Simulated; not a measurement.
## Where C_i (4-fold void) puts its levels in the gap of SiC (P6_3mc)

Aim: at which Fermi levels does C_i (4-fold void) in SiC (P6_3mc) change its charge? The model is a cell of 108 host atoms with 1 C put in.

Calculated with an electronic-structure code; place-levels on r2SCAN runs: charge-transition levels and formation energies with image-charge correction and potential alignment at the atomic sites; PAW set soft_1.

Experimental background.

“Charge spill-out and work function of few-layer graphene on SiC(0001)” (2018, arxiv:1806.04908) quotes from earlier work for SiC, 6H (bulk crystal, literature): band gap (indirect gap, experimental literature value) 3.03 eV [Literature value cited in passing in the theory part; temperature and measurement method …].

**1. The starting structure**

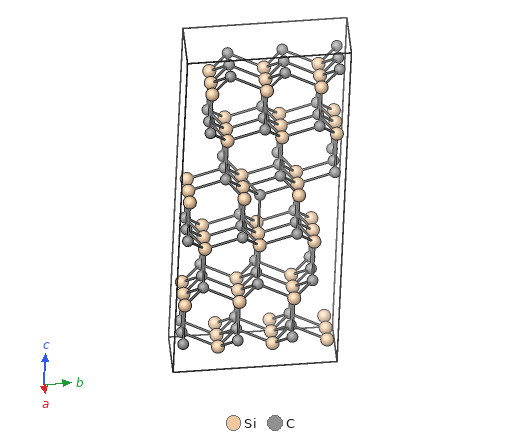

The cell as given, slightly off an axis (silicon light orange, carbon grey). Bonds to atoms that aren't drawn are left out.

The cell holds 109 atoms: 54 Si and 55 C. Its edges and angles: a = 9.236 Å, b = 9.236 Å, c = 15.108 Å, α = 90.0°, β = 90.0°, γ = 120.0°. It derives from SiC (space group P6_3mc). Nearest the centre at fractional (0.667, 0.667, 0.125): C109 at 0.00 Å, Si100 at 1.89 Å, Si88 at 1.89 Å, Si52 at 1.89 Å, Si102 at 1.89 Å, C108 at 2.18 Å, C96 at 2.18 Å, C60 at 2.18 Å.

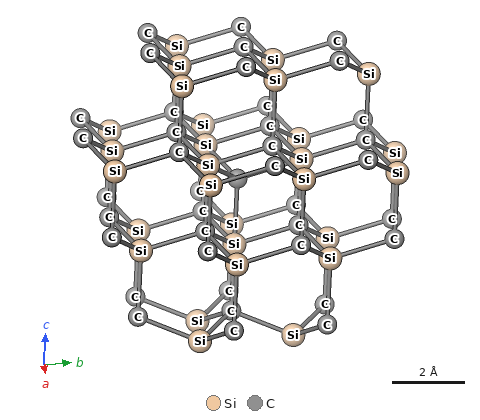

The atoms within 5 Å of the centre.

Screening for the image-charge correction: ε∞ = (7.09, 7.09, 7.35), ε0 = (10.43, 10.43, 10.95), computed on the host (DFPT, PBEsol, on the r2SCAN cell), and a cell off the functional's own equilibrium shifts the ionic part.

The cell's shortest repeat is 9.2 Å.

**2. Charge states**

Levels follow from differences of total energies between charge states, each relaxed by itself.

Each atom starts 0.05 Å or so off its site in a random direction: a symmetric start keeps its symmetry, and would miss off-centre moves and Jahn–Teller distortions. Forces are taken at one point at (¼, ¼, ¼). The cell holds 3 electrons more than the neutral one, with a uniform background that keeps it neutral on the whole. The electron count is odd, so at least one spin is unpaired; this run locks the moment at 1 μB.

The sampling was tested on the host first: at the k-points planned (1x1x1 shifted 0.25 0.25 0.25) its energy lies -0.041 eV an atom from the dense-mesh value, a large miss, so this sampling is coarse for the host.

One of the inputs; charge, spin and start change from state to state.

File qm3_M1.relax/input.yaml:

```yaml
crystal:
  lattice:
    - [9.23599493, 0.0, 0.0]
    - [-4.61799746, 7.99860624, 0.0]
    - [0.0, 0.0, 15.1078644]
  atoms:
    - { symbol: Si, position: [0.11111111, 0.22222222, 0.8329854] }
    - { symbol: Si, position: [0.22222222, 0.11111111, 0.3329854] }
[... 3 atom lines left out ...]
    - { symbol: Si, position: [0.0, 0.0, 0.99972248] }
[... 21 atom lines left out ...]
    - { symbol: Si, position: [0.11111111, 0.88888889, 0.16650102] }
[... 1 atom line left out ...]
    - { symbol: Si, position: [0.0, 0.66666667, 0.99972248] }
[... 9 atom lines left out ...]
    - { symbol: Si, position: [0.44444444, 0.22222222, 0.16650102] }
[... 11 atom lines left out ...]
    - { symbol: Si, position: [0.44444444, 0.55555556, 0.16650102] }
[... 1 atom line left out ...]
    - { symbol: Si, position: [0.33333333, 0.33333333, 0.99972248] }
[... 3 atom lines left out ...]
    - { symbol: C, position: [0.55555556, 0.44444444, 0.20799668] }
[... 1 atom line left out ...]
    - { symbol: C, position: [0.44444444, 0.55555556, 0.04152848] }
[... 3 atom lines left out ...]
    - { symbol: Si, position: [0.44444444, 0.88888889, 0.16650102] }
[... 1 atom line left out ...]
    - { symbol: Si, position: [0.33333333, 0.66666667, 0.99972248] }
[... 3 atom lines left out ...]
    - { symbol: C, position: [0.55555556, 0.77777778, 0.20799668] }
[... 7 atom lines left out ...]
    - { symbol: Si, position: [0.66666667, 0.0, 0.99972248] }
[... 9 atom lines left out ...]
    - { symbol: Si, position: [0.77777778, 0.55555556, 0.16650102] }
[... 1 atom line left out ...]
    - { symbol: Si, position: [0.66666667, 0.33333333, 0.99972248] }
[... 5 atom lines left out ...]
    - { symbol: C, position: [0.77777778, 0.55555556, 0.04152848] }
[... 3 atom lines left out ...]
    - { symbol: Si, position: [0.77777778, 0.88888889, 0.16650102] }
[... 1 atom line left out ...]
    - { symbol: Si, position: [0.66666667, 0.66666667, 0.99972248] }
[... 3 atom lines left out ...]
    - { symbol: C, position: [0.88888889, 0.77777778, 0.20799668] }
[... 1 atom line left out ...]
    - { symbol: C, position: [0.77777778, 0.88888889, 0.04152848] }
    - { symbol: C, position: [0.666667, 0.666667, 0.124613] }
  host:
    repeats: [3, 3, 1]
    atoms:
      - { symbol: Si, position: [0.33333333, 0.66666667, 0.8329854] }
      - { symbol: Si, position: [0.66666667, 0.33333333, 0.3329854] }
      # ... 10 more atoms of the perfect host
total_charge: -3
basis:
  ecutwfc: 500
  xc_grid: 2
hamiltonian:
  xc: r2scan
  pseudopotentials: { kind: paw, paw: { folder: soft_1 } }
kpoints:
  mp_grid: { grid: [1, 1, 1], shift: [0.25, 0.25, 0.25] }
magnetization:
  spin_polarized: true
  initial_magnetization: 1
  spin_locking: { lock_magnetization: hard }
scf:
  occupations: { method: fixed }
  max_iter: 100
output:
  forces: true
  charged_corrections:
    epsilon: [7.09, 7.09, 7.35]
    static_epsilon: [10.43, 10.43, 10.95]
    defect_position: [0.666667, 0.666667, 0.124613]
relax:
  f_tol: 0.02
  max_steps: 80
  random_displacement: { amplitude: 0.05, seed: 17 }
checkpoint:
  write: "../qm3_M1.relax.run"
  compress: false
  write_wavefunctions: true
  write_every: 100000
```

On the command line:

```console
$ dft run input.yaml --threads 4 --pin off --max-ram 15073MiB --backend cpu --events-out ev --progress --plain --runs-dir out
```

The relaxed structure is kept and the sampling changed to a 2×2×2 shifted mesh.

The run of this state that the levels use, under r2SCAN:

File qm3_M1.point/input.yaml:

```yaml
crystal:
  checkpoint: "../qm3_M1.relax.run"
  host: checkpoint
total_charge: -3
basis:
  ecutwfc: 500
  xc_grid: 2
hamiltonian:
  xc: r2scan
  pseudopotentials: { kind: paw, paw: { folder: soft_1 } }
kpoints:
  mp_grid: { grid: [2, 2, 2], shift: [0.5, 0.5, 0.5] }
magnetization:
  spin_polarized: true
  initial_magnetization: 1
  spin_locking: { lock_magnetization: hard }
scf:
  occupations: { method: fermi_dirac, width: 0.01 }
  max_iter: 100
output:
  forces: true
  eigenvalues: true
  charged_corrections:
    epsilon: [7.09, 7.09, 7.35]
    static_epsilon: [10.43, 10.43, 10.95]
    defect_position: [0.666667, 0.666667, 0.124613]
  eigenstates: { localisation: true }
  populations: true
  efg: {}
checkpoint:
  read: "../qm3_M1.relax.run"
  write: "../qm3_M1.point.run"
  compress: false
  write_wavefunctions: false
  write_every: 100000
```

Relaxations under r2SCAN at one point at (¼, ¼, ¼); times on 4 threads of Arm Neoverse V2, shared host:

| charge | moment (μB) | occupations | outcome | steps | largest displacement against the far atoms (Å) | time |
| --- | --- | --- | --- | --- | --- | --- |
| −3 | 1 | fixed | converged | 16 | 0.24 | 17 min |
| −2 | 0 | fixed | converged | 12 | 0.56 | 5.2 min |
| −1 | 1 | fixed | converged | 19 | 1.33 | 20 min |
| 0 | 0 | fixed | converged | 22 | 1.33 | 8.8 min |
| +1 | 1 | fixed | converged | 22 | 1.46 | 22 min |
| −2 | 2 | fixed | converged | 19 | 0.24 | 17 min |

Single points under r2SCAN at a 2×2×2 shifted mesh; times on 4 threads of Arm Neoverse V2, shared host:

| charge | moment (μB) | occupations | outcome | time |
| --- | --- | --- | --- | --- |
| −3 | 1 | fermi-dirac | converged | 8.8 min |
| −2 | 0 | fermi-dirac | converged | 3.2 min |
| −1 | 1 | fermi-dirac | converged | 7.6 min |
| 0 | 0 | fermi-dirac | converged | 3.4 min |
| +1 | 1 | fermi-dirac | converged | 7.5 min |
| −2 | 2 | fermi-dirac | converged | 7.8 min |

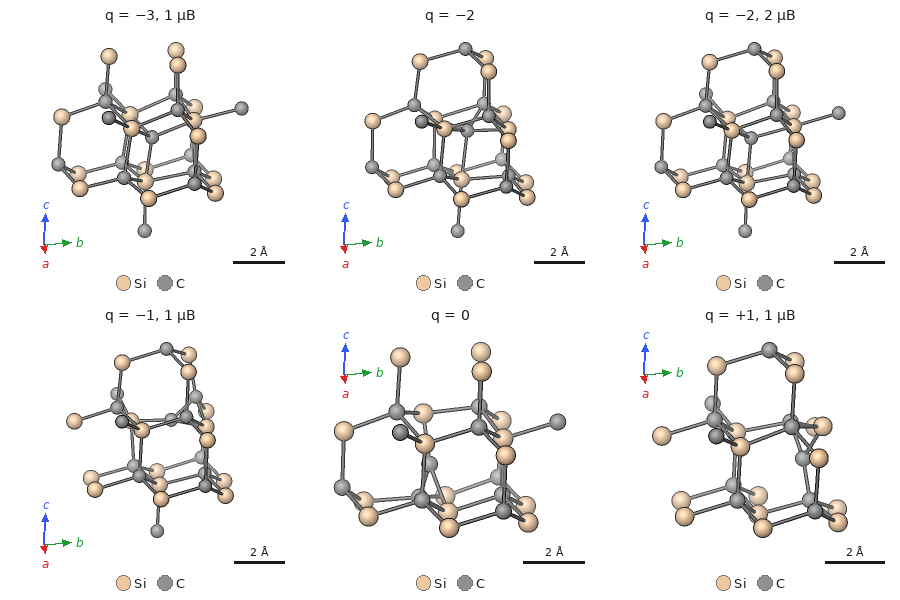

The structures near the centre after relaxation with r2SCAN, by charge.

Distances (Å) from C109 to the nearest atoms after relaxation with r2SCAN:

| charge | moment (μB) | 1. | 2. | 3. | 4. | 5. | 6. |
| --- | --- | --- | --- | --- | --- | --- | --- |
| −3 | 1 | Si 1.78 | Si 1.80 | Si 1.82 | Si 1.83 | C 2.18 | C 2.33 |
| −2 | 0 | C 1.60 | Si 1.74 | Si 1.74 | Si 1.99 | Si 1.99 | C 2.46 |
| −2 | 2 | Si 1.80 | Si 1.80 | Si 1.88 | Si 1.88 | C 2.18 | C 2.30 |
| −1 | 1 | C 1.42 | Si 1.68 | Si 1.80 | Si 2.48 | C 2.53 | C 2.60 |
| 0 | 0 | C 1.37 | Si 1.72 | Si 1.90 | C 2.52 | C 2.54 | Si 2.62 |
| +1 | 1 | C 1.46 | C 1.54 | Si 1.68 | Si 2.48 | Si 2.59 | Si 2.60 |

[end of part 1 of 2]

[Logs are printed without paths, hosts, clocks, repeated set-up lines and the standing remarks that a program may print on its own settings, such as how far it seeks lower states.]

[Hosts, paths, dates, database ids (printed as entryN), source tags and the programs' standing remarks are cut or masked in the printed files.]

[Where a table of states has a column of steps, it counts the stored structures, which are thinned; the runs took as many ionic steps or more.]

[A defect's name tells the site on which it was built; relaxed atoms can leave that site.]

[For some hosts the program warned that the k-mesh of the response run may be too coarse for force constants and the static dielectric constant; such warnings are not shown here.]
